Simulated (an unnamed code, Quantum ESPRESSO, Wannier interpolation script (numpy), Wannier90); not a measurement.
# NbRu in the unnamed code and in Quantum ESPRESSO with Wannier90, part 2 of 2

Aim: run one cell of NbRu through two programs and see how far the Hall conductivities agree.

unnamed code, and Quantum ESPRESSO with Wannier90; PBE, plane waves, spinors with spin–orbit coupling; Wannier interpolation.

So far. Step 4 (Sums over the zone): On the meshes from coarse to fine the spin Hall component z:xy at 300 K reads 252, 144 and 164 (hbar/e) S/cm. The last step changes it by about 12 %, so the sum is not converged. Step 5 (Self-consistent run, Quantum ESPRESSO): The run, held to time reversal, converged; its Fermi energy lies at 20.18 eV on this program's zero.

## 9. Sums over the zone

Level of this step: Wannier interpolation of PBE plane-wave DFT on spinors with spin-orbit coupling, PseudoDojo norm-conserving fully relativistic potentials; rigid bands, intrinsic parts (Wannier interpolation script (numpy)).

The same sums are made on Wannier90's model.

A script takes Wannier90's subspace and gauge as they are, with no iterations of its own, and reads the exact spin matrices. Pairs of states closer than 0.02 eV are damped in the spin and orbital sums (the key broadening serves the optics alone). Meshes are rounded to multiples of the Wannier mesh, and the results are averaged over the point group, which imposes its zeros and equalities. 

Contents of berry.in:

```
seed = w
model = wannier90
reduce_mesh = true
fermi_energy = 20.17937
temperature = 300
threads = 2
electrons = 13
meshes = 15 15 9  30 30 18  50 50 30
outer_window = 12.98 61.29
frozen_window = 12.98 23.18
broadening = 0.1
```

Started as:

```bash
> python berry.py berry.in
```

Log:

```text
Wannier interpolation of Berry-phase quantities

 bands 74, functions 36, k-points 75 (5 5 3), neighbours 12
 states in the outer window: 68 to 72; frozen: 18 to 24
 subspace: Omega_I = 31.4838 A^2 [...]; least singular value of the projections 5.00e-02; [...]; share on the trial orbitals 0.9731
 total spread 53.3858 A^2
   n      centre (A)                     spread (A^2)
   1    0.0000    0.0000    0.0000     2.2941
   2    0.0000    0.0000    0.0000     2.2941
   3    0.0000    0.0000    0.0000     2.2517
   4    0.0000    0.0000    0.0000     2.2517
   5    0.0000    0.0000    0.0000     2.2936
   6    0.0000    0.0000    0.0000     2.2936
[...]
sums are averaged over 8 operations of the point group (4 with time reversal)
 Fermi level of the model for 13 electrons at 300 K: 20.1814 eV (+2 meV from the typed one)
 model ready after 6 s

 anomalous Hall conductivity at the Fermi level (S/cm)
   mesh            T = 0: yz          zx          xy    |  T: yz          zx          xy       seconds   points summed
   15   15    9          0.0         0.0         0.0  |         0.0         0.0         0.0       2.7      2025
   30   30   18          0.0         0.0         0.0  |         0.0         0.0         0.0       6.3      5100
   50   50   30          0.0         0.0         0.0  |         0.0         0.0         0.0      26.6     21150
 mesh 15 15 9: spin Hall z:xy x:yz y:zx     246.8     625.5     -81.2; orbital    3074.0    4566.9    2409.8; Nernst   0.000   0.000   0.000
 mesh 30 30 18: spin Hall z:xy x:yz y:zx     110.1     308.2     -48.6; orbital    3738.9    4727.0    2814.2; Nernst   0.000   0.000   0.000
 mesh 50 50 30: spin Hall z:xy x:yz y:zx     132.3     400.6      -5.7; orbital    3693.4    4635.9    2565.1; Nernst   0.000   0.000   0.000
 largest part removed by the averaging on the shifted mesh 15 15 9 (noise of model and mesh): ahc 0, shc 127, ohc 887

 at the Fermi level, T = 300 K: states below 13.002, density of states 2.613 /eV a cell
[...]
plasma energies xx yy zz (eV):    6.701    6.732    7.045
[...]
spin Hall conductivity ((hbar/e) S/cm); rows current, columns field
   x         0.0       -9.0        0.0
             9.4        0.0      400.6
             0.0     -438.9        0.0
   y         0.9        0.0       13.3
             0.0        1.1        0.0
            -5.7        0.0        0.3
   z         0.0      132.3        0.0
          -147.0        0.0       18.5
             0.0      -15.2        0.0
 orbital (atom-centred) Hall conductivity ((hbar/e) S/cm); rows current, columns field
   x         0.0       40.2        0.0
             9.7        0.0     4635.9
             0.0    -5019.6        0.0
   y        12.9        0.0    -2313.2
             0.0      -15.1        0.0
          2565.1        0.0      -29.5
   z         0.0     3693.4        0.0
         -3155.7        0.0        3.3
             0.0      -66.4        0.0
[...]
done after 41 s
```

Elapsed: 42 s, on 2 threads of Arm Neoverse V2, shared host; peak memory 0.42 GiB.

The model follows the run's bands within 1.5 eV of the Fermi energy to 17 meV r.m.s. and 74 meV at worst, inside the 50 and 400 meV that were set as limits.

On the meshes from coarse to fine the spin Hall component z:xy at 300 K reads 247, 110 and 132 (hbar/e) S/cm. The last step changes it by about 17 %, so the sum is not converged.

## 10. Side by side

Potentials: norm-conserving in the unnamed code, norm-conserving in Quantum ESPRESSO (the same PseudoDojo files). Cutoffs 910 and 1156.5 eV, self-consistent meshes 8×8×5 and 8×8×5, smearing 0.05 and 0.136 eV.

| quantity | unnamed code | Quantum ESPRESSO |
| --- | --- | --- |
| spin Hall conductivity ((hbar/e) S/cm) | 164 | 132 |
| miss along the path near the Fermi energy, r.m.s. (eV) | 0.02481 | 0.0174 |

The runs together, line x:yz. Spin Hall conductivity, x:yz against shift of the Fermi energy, zero at the neutral filling; values in (hbar/e) S/cm:

| shift of the Fermi energy (eV) | unnamed code | Quantum ESPRESSO |
| --- | --- | --- |
| -1.50 | -591 | -595 |
| -1.25 | -260 | -281 |
| -1.00 | -196 | -252 |
| -0.75 | -111 | -102 |
| -0.50 | -116 | -93.6 |
| -0.25 | 30.2 | 34.8 |
| 0.00 | 413 | 401 |
| 0.25 | 226 | 200 |
| 0.50 | 120 | 132 |
| 0.75 | 190 | 193 |
| 1.00 | 84.9 | 89 |
| 1.25 | 24.9 | 58.7 |
| 1.50 | 79.1 | 78.7 |

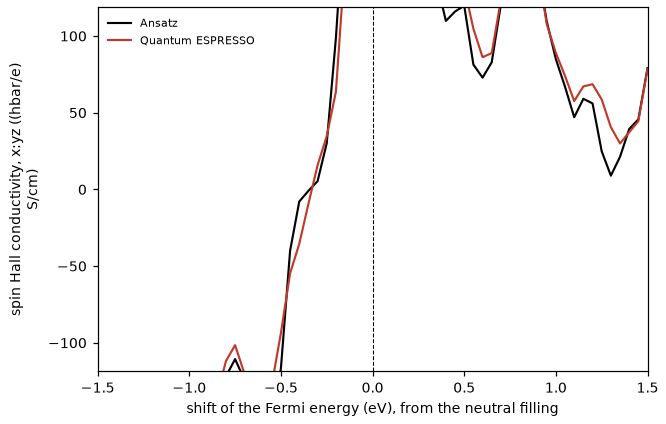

Spin Hall conductivity, x:yz, plotted against shift of the Fermi energy.

## 11. Summary of results

```yaml
spin_hall_conductivity_dft: 164 (hbar/e) S/cm
spin_hall_conductivity_quantum_espresso: 132 (hbar/e) S/cm
```

The spin Hall conductivities, 164 and 132, differ by 20 % of the larger, more than the last mesh step of either sum. The cause can lie in the models or in the self-consistent states themselves; these runs don't tell which. In doubt for the unnamed code: the spin Hall value (not converged in the mesh; on the coarsest mesh the averaging over the point group removed a part that isn't small against it). In doubt for Quantum ESPRESSO: the spin Hall value (not converged in the mesh; on the coarsest mesh the averaging over the point group removed a part that isn't small against it). Over the scan the two curves (x:yz) lie furthest apart at a shift of -1.00 eV (-196 against -252), which is 9.5 % of the larger curve's peak. Both models are summed by one script on like meshes, so this tests the states and the Wannier functions, not the sum. The spin operators differ too: projected for the unnamed code, exact for Quantum ESPRESSO. postw90, at 0 K, on coarse meshes and at the typed Fermi energy, gives a spin Hall component z:xy of 163 on 15×15×9; sums at 0 K on such meshes scatter, so these are rough checks. The orbital Hall values in the logs, 3913 and 3693, use the same shells but different trial orbitals. Only the intrinsic part is computed; wherever there are carriers, scattering adds side-jump and skew parts of either sign. The cell comes from a database of computed structures and need not be a phase that has been made.

[Logs and program files are shortened in this print: banners, set-up blocks, solver, clock and traceback lines can be left out without a mark of their own.]

[Logs are printed without paths, hosts, clocks, repeated set-up lines and the standing remarks that a program may print on its own settings, such as how far it seeks lower states.]

[Hosts, paths, dates, database ids (printed as entryN), source tags and the programs' standing remarks are cut or masked in the printed files.]

[Where a cell is said to come from a database of computed structures, the database is the Materials Project.]

[Lattice constants of own cells that a recipe calls measured were typed without a cited source.]

[This study's Quantum ESPRESSO runs used version 7.5.]
